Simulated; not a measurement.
# PH4+ (singlet): inputs that go wrong at distance P1–H3 = 1.264 Å

3 inputs are run for PH4+ (singlet) as typed; the log has to tell whether the result can be used and what must change.

Method: the settings change from run to run; program: unnamed code, Gaussian basis.

12 further runs of the same task are left out: 10 that didn't finish, 2 set aside as unsound or not needed.

## (1) The geometry

The geometry derives from a PBE0/def2-TZVP stationary point (not a proven minimum). One bond is set to the value named and the two fragments are kept rigid.

5 atoms, charge 1, spin multiplicity 1.

Atoms are counted from 1 here; the program's logs count them from 0.

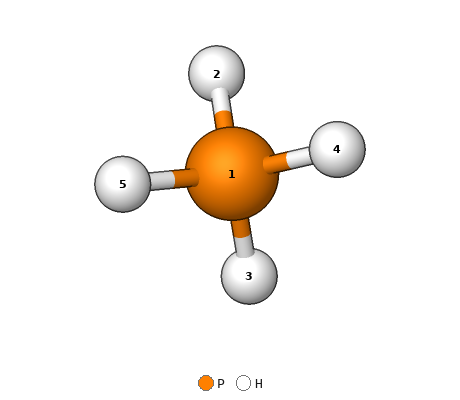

The structure; phosphorus orange, hydrogen white; atoms are numbered from 1 in the order of the file.

Coordinates:

```csv
atom,x (Å),y (Å),z (Å)
P1,-0.0023,-0.0023,0.0023
H2,0.8049,0.8080,0.8108
H3,-0.7341,-0.7298,0.7322
H4,-0.8086,0.8048,-0.8103
H5,0.8079,-0.8134,-0.8024
```

## (2) Input 1

in.yaml reads:

```yaml
crystal:
  periodic: [false, false, false]
  atoms:
    - {symbol: P, position_ang: [-0.002278, -0.002264, 0.002272]}
    - {symbol: H, position_ang: [0.804895, 0.808019, 0.810773]}
    - {symbol: H, position_ang: [-0.734147, -0.729802, 0.732171]}
    - {symbol: H, position_ang: [-0.808602, 0.804754, -0.810332]}
    - {symbol: H, position_ang: [0.807852, -0.813387, -0.802422]}
basis:
  gaussian: {orbitals: 6-31G, fitting: {mean_field: def2-universal-jkfit}}
total_charge: 1
correlation: {method: fic_mrcisd_q, electrons: all, active_space: {window: {electrons: 8, orbitals: 4}, states: [{multiplicity: 1, weights: [1, 1]}]}}
```

On the command line:

```bash
dft run in.yaml --threads 1 --pin off --events-out ev --progress --plain --max-ram 2393MiB
```

Log:

```text
Functional definition: HF
  name "HF"
  cite "Fock, Z. Phys. 61, 126 (1930) doi:10.1007/BF01340294"
  parent pbe
  exchange = exact_x
  correlation = 0
200 factors; integrals over basis functions are off by at most 8.2e-2 eV
mean field evaluation 1: about -9324.5560 eV, gradient 1.0e1 eV
mean field evaluation 2: about -9324.9566 eV, gradient 2.1e0 eV
mean field evaluation 4: about -9324.9803 eV, gradient 7.4e-2 eV
mean field -9324.98032328 eV, -342.6867061820 hartree, gradient 4.2e-7 eV, S^2 0.000000; 0 other end points of the search recorded, 0 dependent functions left out
reference -9324.98032328 eV, -342.6867061820 hartree; 9, 9 occupied and 12, 12 virtual orbitals, 200 factors
Error: 2 states are sought, and the space of determinants holds 1 states of this symmetry and spin
```

Wall time 0.09 s (1 thread of Arm Neoverse V1, shared host).

Diagnosis: The run stopped with an error. It says: «2 states are sought, and the space of determinants holds 1 states of this symmetry and spin». Cure: ask for fewer states or enlarge the space.

## (3) Input 2

in.yaml reads:

```yaml
crystal:
  periodic: [false, false, false]
  atoms:
    - {symbol: P, position_ang: [-0.002278, -0.002264, 0.002272]}
    - {symbol: H, position_ang: [0.804895, 0.808019, 0.810773]}
    - {symbol: H, position_ang: [-0.734147, -0.729802, 0.732171]}
    - {symbol: H, position_ang: [-0.808602, 0.804754, -0.810332]}
    - {symbol: H, position_ang: [0.807852, -0.813387, -0.802422]}
basis:
  gaussian: {orbitals: 6-31G, point_charges: [{charge: 1.00, position_ang: [5.806, 0.266, 0.369]}]}
total_charge: 1
magnetization: {spin_polarized: false}
correlation: {method: fic_mrcisd_q, electrons: valence}
output: {forces: true}
```

Launched as before.

Log:

```text
Error: this correlation method needs an active space: name one as the reference
```

Wall time 0.03 s (1 thread of Arm Neoverse V1, shared host).

Diagnosis: The run was refused. This method needs an active space and has none. To mend it, add an active_space block.

## (4) Input 3

in.yaml reads:

```yaml
crystal:
  periodic: [false, false, false]
  atoms:
    - {symbol: P, position_ang: [-0.002278, -0.002264, 0.002272]}
    - {symbol: H, position_ang: [0.804895, 0.808019, 0.810773]}
    - {symbol: H, position_ang: [-0.734147, -0.729802, 0.732171]}
    - {symbol: H, position_ang: [-0.808602, 0.804754, -0.810332]}
    - {symbol: H, position_ang: [0.807852, -0.813387, -0.802422]}
basis:
  gaussian: {orbitals: def2-mTZVP}
total_charge: 1
magnetization: {spin_polarized: false}
correlation: {method: ccsd_t, frozen_orbitals: {P: 20}}
```

The command is unchanged.

Log:

```text
Functional definition: HF
  name "HF"
  cite "Fock, Z. Phys. 61, 126 (1930) doi:10.1007/BF01340294"
  parent pbe
  exchange = exact_x
  correlation = 0
Error: "frozen_orbitals" has no count for H
```

Wall time 0.06 s (1 thread of Arm Neoverse V1, shared host).

What is wrong: The run was refused. The frozen-orbital counts are incomplete or too large. Cure: leave frozen_orbitals out, or give each element a count that its core has.

## (5) Summary

```csv
input,level,ended,cause,time
1,"MRCISD+Q(8,4)/6-31G",stopped by an error,"2 states are sought, and the space of determinants holds 1 states of this symmetry and spin",0.09 s
2,'fic_mrcisd_q'/6-31G,refused,this method needs an active space and has none,0.03 s
3,CCSD(T) on RHF/def2-mTZVP,refused,the frozen-orbital counts are incomplete or too large,0.06 s
```

1 stopped by an error, 2 refused.
